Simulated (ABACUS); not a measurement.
Band-structure run of Sr

System: Sr (Fm-3m, 1 atom in the cell).
Method: Kohn-Sham DFT of a periodic cell, r2SCAN, SG15 ONCV 1.2 PBE, no spin polarisation (ABACUS 3.10.1).

The structure derives from an entry of the Crystallography Open Database. It belongs to a series of runs on one base structure; here: bands on the converged density.

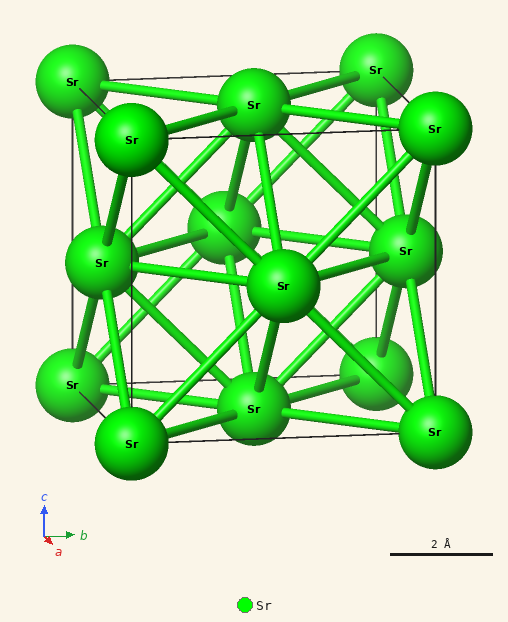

**Figure 1.** The structure as given in the input (ball-and-stick view of the cell 4 times as large as that of the calculation, set on its symmetry axes, seen slightly off an axis).

Input:
```
INPUT_PARAMETERS
suffix              Sr
calculation         nscf
basis_type          lcao
pseudo_dir          ./
orbital_dir         ./
symmetry            -1
dft_functional      MGGA_X_R2SCAN+MGGA_C_R2SCAN
ecutwfc             100.0
pseudo_rcut         10
nspin               1
nbands              15
ks_solver           genelpa
smearing_method     fd
smearing_sigma      0.00367493
scf_thr             1e-07
scf_nmax            100
mixing_type         broyden
mixing_beta         0.7
mixing_tau          1
init_chg            file
out_band            1
```

File STRU:
```
ATOMIC_SPECIES
Sr 87.6200 Sr_ONCV_PBE-1.2.upf

NUMERICAL_ORBITAL
Sr_confined-atom_9au_3s2p2d.orb

LATTICE_CONSTANT
1.8897261246

LATTICE_VECTORS
0.0000000000 3.0423500000 3.0423500000
3.0423500000 0.0000000000 3.0423500000
3.0423500000 3.0423500000 0.0000000000

ATOMIC_POSITIONS
Direct

Sr
0.0
1
0.0000000000 0.0000000000 0.0000000000 1 1 1
```

File KPT:
```
K_POINTS
12
Line
0.00000000 0.00000000 0.00000000 10 // G
0.50000000 0.00000000 0.50000000 10 // X
0.50000000 0.25000000 0.75000000 10 // W
0.37500000 0.37500000 0.75000000 10 // K
0.00000000 0.00000000 0.00000000 10 // G
0.50000000 0.50000000 0.50000000 10 // L
0.62500000 0.25000000 0.62500000 10 // U
0.50000000 0.25000000 0.75000000 10 // W
0.50000000 0.50000000 0.50000000 10 // L
0.37500000 0.37500000 0.75000000 1 // K
0.62500000 0.25000000 0.62500000 10 // U
0.50000000 0.00000000 0.50000000 1 // X
```

Hardware: 4 threads of Intel Xeon (Sapphire Rapids), 16 GiB of memory available, shared host.

Command:
```bash
OMP_NUM_THREADS=1 mpirun -np 4 abacus > log
```

Log:
```
ABACUS v3.10.1

               Atomic-orbital Based Ab-initio Computation at UStc

 ------------------------------------------------------------------------------------

 READING GENERAL INFORMATION
                           global_out_dir = OUT.Sr/
                           global_in_card = INPUT
                               pseudo_dir = ./
                              orbital_dir = ./
                                    DSIZE = 4
                                    GSIZE = 1

 READING UNITCELL INFORMATION
                                    ntype = 1
                  lattice constant (Bohr) = 1.88973
              lattice constant (Angstrom) = 1

 READING ATOM TYPE 1
                               atom label = Sr
                      L=0, number of zeta = 3
                      L=1, number of zeta = 2
                      L=2, number of zeta = 2
             number of atom for this type = 1

                        TOTAL ATOM NUMBER = 1
DIRECT COORDINATES
    atom                   x                   y                   z     mag                  vx                  vy                  vz
taud_Sr1            0.0000000000        0.0000000000        0.0000000000  0.0000        0.0000000000        0.0000000000        0.0000000000

                          Volume (Bohr^3) = 380.062
                             Volume (A^3) = 56.3193

 Lattice vectors: (Cartesian coordinate: in unit of a_0)
                   +0            +3.04235            +3.04235
             +3.04235                  +0            +3.04235
             +3.04235            +3.04235                  +0
 Reciprocal vectors: (Cartesian coordinate: in unit of 2 pi/a_0)
            -0.164347           +0.164347           +0.164347
            +0.164347           -0.164347           +0.164347
            +0.164347           +0.164347           -0.164347
 The esolver type has been set to : ksdft_lcao

                PAO radial cut off (Bohr) = 10

 Read in pseudopotential file is Sr_ONCV_PBE-1.2.upf
                     pseudopotential type = NC
          exchange-correlation functional = PBE
                 nonlocal core correction = 0
                        valence electrons = 10
                                     lmax = 2
                           number of zeta = 0
                     number of projectors = 6
                           L of projector = 0
                           L of projector = 0
                           L of projector = 1
                           L of projector = 1
                           L of projector = 2
                           L of projector = 2
 XC functional updated to : MGGA_X_R2SCAN+MGGA_C_R2SCAN
          exchange-correlation functional = MGGA_X_R2SCAN+MGGA_C_R2SCAN
     initial pseudo atomic orbital number = 0

 SETUP THE ELECTRONS NUMBER
            electron number of element Sr = 10
      total electron number of element Sr = 10
            AUTOSET number of electrons:  = 10
                           occupied bands = 5
                                   NLOCAL = 19
                                   NBANDS = 15
                                   NBANDS = 15
                                   NLOCAL = 19

%%%%%%%%%%%%%%%%%%%%%%%%%%%%%%%%%%%%%%%%%%%%%%%%%%%%%%%%%%%%%%%%%%%%%%%%%%%%%%%%%%%%%%%%%%%%%%%%%%%%%%%%%%
 Warning: the number of valence electrons in pseudopotential > 2 for Sr: [Kr] 5s2
 Pseudopotentials with additional electrons can yield (more) accurate outcomes, but may be less efficient.
 If you're confident that your chosen pseudopotential is appropriate, you can safely ignore this warning.
%%%%%%%%%%%%%%%%%%%%%%%%%%%%%%%%%%%%%%%%%%%%%%%%%%%%%%%%%%%%%%%%%%%%%%%%%%%%%%%%%%%%%%%%%%%%%%%%%%%%%%%%%%

 SETUP THE PLANE WAVE BASIS
 energy cutoff for charge/potential (unit:Ry) = 400
            fft grid for charge/potential = [ 54, 54, 54 ]
                        fft grid division = [ 2, 2, 2 ]
        big fft grid for charge/potential = [ 27, 27, 27 ]
                                     nbxx = 5103
                                     nrxx = 40824

 SETUP PLANE WAVES FOR CHARGE/POTENTIAL
                    number of plane waves = 51445
                         number of sticks = 1813

 PARALLEL PW FOR CHARGE/POTENTIAL
     PROC   COLUMNS(POT)             PW
        1            454          12864
        2            453          12860
        3            453          12861
        4            453          12860
 --------------- sum -------------------
        4           1813          51445
                            number of |g| = 449
                                  max |g| = 36.1661
                                  min |g| = 0.0810295

----------- Double Check Mixing Parameters Begin ------------
mixing_type: broyden
mixing_beta: 0.7
mixing_gg0: 1
mixing_gg0_min: 0.1
mixing_ndim: 8
----------- Double Check Mixing Parameters End ------------

 SETUP K-POINTS
                                    nspin = 1
                                   nkstot = 102
K-POINTS DIRECT COORDINATES
 KPOINTS    DIRECT_X    DIRECT_Y    DIRECT_Z  WEIGHT
       1  0.00000000  0.00000000  0.00000000  1.0000
       2  0.05000000  0.00000000  0.05000000  1.0000
       3  0.10000000  0.00000000  0.10000000  1.0000
       4  0.15000000  0.00000000  0.15000000  1.0000
       5  0.20000000  0.00000000  0.20000000  1.0000
       6  0.25000000  0.00000000  0.25000000  1.0000
       7  0.30000000  0.00000000  0.30000000  1.0000
       8  0.35000000  0.00000000  0.35000000  1.0000
       9  0.40000000  0.00000000  0.40000000  1.0000
      10  0.45000000  0.00000000  0.45000000  1.0000
      11  0.50000000  0.00000000  0.50000000  1.0000
      12  0.50000000  0.02500000  0.52500000  1.0000
      13  0.50000000  0.05000000  0.55000000  1.0000
      14  0.50000000  0.07500000  0.57500000  1.0000
      15  0.50000000  0.10000000  0.60000000  1.0000
      16  0.50000000  0.12500000  0.62500000  1.0000
      17  0.50000000  0.15000000  0.65000000  1.0000
      18  0.50000000  0.17500000  0.67500000  1.0000
      19  0.50000000  0.20000000  0.70000000  1.0000
      20  0.50000000  0.22500000  0.72500000  1.0000
      21  0.50000000  0.25000000  0.75000000  1.0000
      22  0.48750000  0.26250000  0.75000000  1.0000
      23  0.47500000  0.27500000  0.75000000  1.0000
      24  0.46250000  0.28750000  0.75000000  1.0000
      25  0.45000000  0.30000000  0.75000000  1.0000
      26  0.43750000  0.31250000  0.75000000  1.0000
      27  0.42500000  0.32500000  0.75000000  1.0000
      28  0.41250000  0.33750000  0.75000000  1.0000
      29  0.40000000  0.35000000  0.75000000  1.0000
      30  0.38750000  0.36250000  0.75000000  1.0000
[... 72 further k points ...]

           k-point number in this process = 102
       minimum distributed K point number = 102

[... K-POINTS CARTESIAN COORDINATES: 102 rows ...]

[... K-POINTS DIRECT COORDINATES: 102 rows ...]

 SETUP PLANE WAVES FOR WAVE FUNCTIONS
     energy cutoff for wavefunc (unit:Ry) = 100
              fft grid for wave functions = [ 54, 54, 54 ]
                    number of plane waves = 7727
                         number of sticks = 511

 PARALLEL PW FOR WAVE FUNCTIONS
     PROC   COLUMNS(POT)             PW
        1            128           1931
        2            128           1933
        3            128           1933
        4            127           1930
 --------------- sum -------------------
        4            511           7727

 SET NONLOCAL PSEUDOPOTENTIAL PROJECTORS
 max number of nonlocal projetors among all species is 6

 -------------------------------------------
 NONSELF-CONSISTENT
 -------------------------------------------

 SETUP SEARCHING RADIUS FOR PROGRAM TO SEARCH ADJACENT ATOMS
                  longest orb rcut (Bohr) = 9
   longest nonlocal projector rcut (Bohr) = 2.88
                     search radius (Bohr) = 23.8
              searching radius is (Bohr)) = 23.8
         searching radius unit is (Bohr)) = 1.89
                         PeriodicBoundary = 1
                        Radius(unit:lat0) = 12.6
                                   glayer = [ 5, 5, 5 ]
                             glayer_minus = [ 4, 4, 4 ]

Find the coordinate range of the input atom(unit:lat0).
                                  min_tau = [ -24.3, -24.3, -24.3 ]
                                  max_tau = [ 24.3, 24.3, 24.3 ]
                                BoxNumber = [ 9, 9, 9 ]

 SETUP EXTENDED REAL SPACE GRID FOR GRID INTEGRATION
                          real space grid = [ 54, 54, 54 ]
                 big cell numbers in grid = [ 27, 27, 27 ]
             meshcell numbers in big cell = [ 2, 2, 2 ]
                        extended fft grid = [ 37, 37, 37 ]
                dimension of extened grid = [ 102, 102, 102 ]
                            UnitCellTotal = 125
              Atom number in sub-FFT-grid = 1
    Local orbitals number in sub-FFT-grid = 19
                                ParaV.nnr = 8500
                                 init_chg = file
 try to read charge from file
 Read in the charge density: OUT.Sr//Sr-CHARGE-DENSITY.restart
 try to read kinetic energy density from file
 Read in the kinetic energy density: OUT.Sr//Sr-TAU-DENSITY.restart

 LCAO ALGORITHM --------------- ION=   1  ELEC=   1--------------------------------
[... levels at 102 k points of this process ...]

 Density error is 0.00000000000
----------------------------------------------------------
     Energy           Rydberg                 eV
----------------------------------------------------------
 E_KohnSham     -62.2512440131       -846.9716261666
 E_KS(sigma->0) -62.2500925971       -846.9559603477
 E_Harris       -62.2512440131       -846.9716261666
 E_band         -10.6249518335       -144.5598859113
 E_one_elec     -28.5499000062       -388.4413174151
 E_Hartree      14.7880945071        201.2023478592
 E_xc           -8.6132795380        -117.1896801836
 E_Ewald        -39.8738561439       -542.5116447893
 E_entropy(-TS) -0.0023028321        -0.0313316379
 E_descf        0.0000000000         0.0000000000
 E_exx          0.0000000000         0.0000000000
 E_Fermi        0.3691913422         5.0231059069
----------------------------------------------------------

 charge density convergence is achieved
 final etot is -846.97162617 eV
 EFERMI = 5.0231059069 eV

 STATE ENERGY(eV) AND OCCUPATIONS    NSPIN == 1
 1/102 kpoint (Cartesian) = 0.0000 0.0000 0.0000 (1589 pws)
       1       -33.2491      0.0196078
       2       -14.2581      0.0196078
       3       -14.2581      0.0196078
       4       -14.2581      0.0196078
       5        1.04218      0.0196078
       6        7.67732    1.73080e-25
       7        7.67732    1.73080e-25
       8        7.67732    1.73080e-25
       9        9.21992    6.90832e-39
      10        9.21992    6.90832e-39
      11        18.5705        0.00000
      12        18.5705        0.00000
      13        18.5705        0.00000
      14        21.1611        0.00000
      15        21.1611        0.00000

 2/102 kpoint (Cartesian) = 0.0000 0.016435 0.0000 (1592 pws)
       1       -33.2487      0.0196078
       2       -14.2629      0.0196078
       3       -14.2598      0.0196078
       4       -14.2598      0.0196078
       5        1.09828      0.0196078
       6        7.60187    7.82576e-25
       7        7.70521    9.90828e-26
       8        7.70521    9.90828e-26
       9        9.13125    4.06939e-38
      10        9.24287    4.36540e-39
      11        18.1600        0.00000
      12        18.1600        0.00000
      13        18.2860        0.00000
      14        20.8093        0.00000
      15        21.6393        0.00000

 3/102 kpoint (Cartesian) = 0.0000 0.032869 0.0000 (1598 pws)
       1       -33.2474      0.0196078
       2       -14.2767      0.0196078
       3       -14.2648      0.0196078
       4       -14.2648      0.0196078
       5        1.26459      0.0196078
       6        7.38957    5.46486e-23
       7        7.78973    1.82738e-26
       8        7.78973    1.82738e-26
       9        8.87136    7.36027e-36
      10        9.31033    1.13265e-39
      11        17.3407        0.00000
      12        17.3407        0.00000
      13        17.6395        0.00000
      14        19.9997        0.00000
      15        21.6863        0.00000

 4/102 kpoint (Cartesian) = 0.0000 0.049304 0.0000 (1601 pws)
       1       -33.2455      0.0196078
       2       -14.2978      0.0196078
       3       -14.2726      0.0196078
       4       -14.2726      0.0196078
       5        1.53515      0.0196078
       6        7.07984    2.67826e-20
       7        7.93340    1.03260e-27
       8        7.93340    1.03260e-27
       9        8.46818    2.33808e-32
      10        9.41800    1.31470e-40
      11        16.4466        0.00000
      12        16.4466        0.00000
      13        16.9083        0.00000
      14        19.1676        0.00000
      15        19.6315        0.00000

 5/102 kpoint (Cartesian) = 0.0000 0.065739 0.0000 (1597 pws)
       1       -33.2430      0.0196078
       2       -14.3240      0.0196078
       3       -14.2823      0.0196078
       4       -14.2823      0.0196078
       5        1.89972      0.0196078
       6        6.72573    3.18885e-17
       7        7.97711    4.30801e-28
       8        8.14028    1.64821e-29
       9        8.14028    1.64821e-29
      10        9.55844    7.92509e-42
      11        15.5648        0.00000
      12        15.5648        0.00000
      13        16.1542        0.00000
      14        18.0287        0.00000
      15        18.5573        0.00000

 6/102 kpoint (Cartesian) = 0.0000 0.082173 0.0000 (1600 pws)
       1       -33.2403      0.0196078
       2       -14.3524      0.0196078
       3       -14.2931      0.0196078
       4       -14.2931      0.0196078
       5        2.34284      0.0196078
       6        6.37597    3.47999e-14
       7        7.46388    1.23638e-23
       8        8.41594    6.64788e-32
       9        8.41594    6.64788e-32
      10        9.72066    3.09018e-43
      11        14.7213    1.13483e-86
      12        14.7213    1.13483e-86
      13        15.2109        0.00000
      14        17.0979        0.00000
      15        18.1996        0.00000

[... levels at 96 further k points ...]

 --------------------------------------------
 !FINAL_ETOT_IS -846.9716261666478 eV
 --------------------------------------------

 Output bands in file: OUT.Sr/BANDS_1.dat
```

Standard output:
```
ABACUS v3.10.1

               Atomic-orbital Based Ab-initio Computation at UStc

 dft_functional readin is: MGGA_X_R2SCAN+MGGA_C_R2SCAN
 dft_functional in pseudopot file is: PBE
 Please make sure this is what you need

%%%%%%%%%%%%%%%%%%%%%%%%%%%%%%%%%%%%%%%%%%%%%%%%%%%%%%%%%%%%%%%%%%%%%%%%%%%%%%%%%%%%%%%%%%%%%%%%%%%%%%%%%
 Warning: the number of valence electrons in pseudopotential > 2 for Sr: [Kr] 5s2
 Pseudopotentials with additional electrons can yield (more) accurate outcomes, but may be less efficient.
 If you're confident that your chosen pseudopotential is appropriate, you can safely ignore this warning.
%%%%%%%%%%%%%%%%%%%%%%%%%%%%%%%%%%%%%%%%%%%%%%%%%%%%%%%%%%%%%%%%%%%%%%%%%%%%%%%%%%%%%%%%%%%%%%%%%%%%%%%%%

 UNIFORM GRID DIM        : 54 * 54 * 54
 UNIFORM GRID DIM(BIG)   : 27 * 27 * 27
func,idMGGA_X_R2SCAN 497
func,idMGGA_C_R2SCAN 498
 ---------------------------------------------------------
 ---------------------------------------------------------
 SPIN    KPOINTS         PROCESSORS  THREADS     NBASE
 1       102             4           4           19
 ---------------------------------------------------------
 Use Systematically Improvable Atomic bases
 ---------------------------------------------------------
 ELEMENT ORBITALS        NBASE       NATOM       XC
 Sr      3s2p2d-9au      19          1
 ---------------------------------------------------------
 Initial plane wave basis and FFT box
 ---------------------------------------------------------
 -------------------------------------------
 NONSELF-CONSISTENT :
 -------------------------------------------
 START CHARGE      : file
 ITER       ETOT/eV          EDIFF/eV         DRHO         DKIN     TIME/s
 GE1     -8.46971626e+02   0.00000000e+00   0.0000e+00   0.0000e+00   0.86
```

Key numbers:

```json
{"quantity": "outcome", "value": "converged"}
{"quantity": "space group (tolerance 0.01 Å)", "value": "Fm-3m (225)"}
{"quantity": "electrons treated", "value": "10"}
{"quantity": "Fermi energy of the self-consistent step", "value": "4.989 eV"}
{"quantity": "wall time", "value": "1.3 s (CPU time 5 s)"}
{"quantity": "peak memory", "value": "0.44 GiB"}
```

Notes:

Points of doubt noted for this run: home made orbitals.
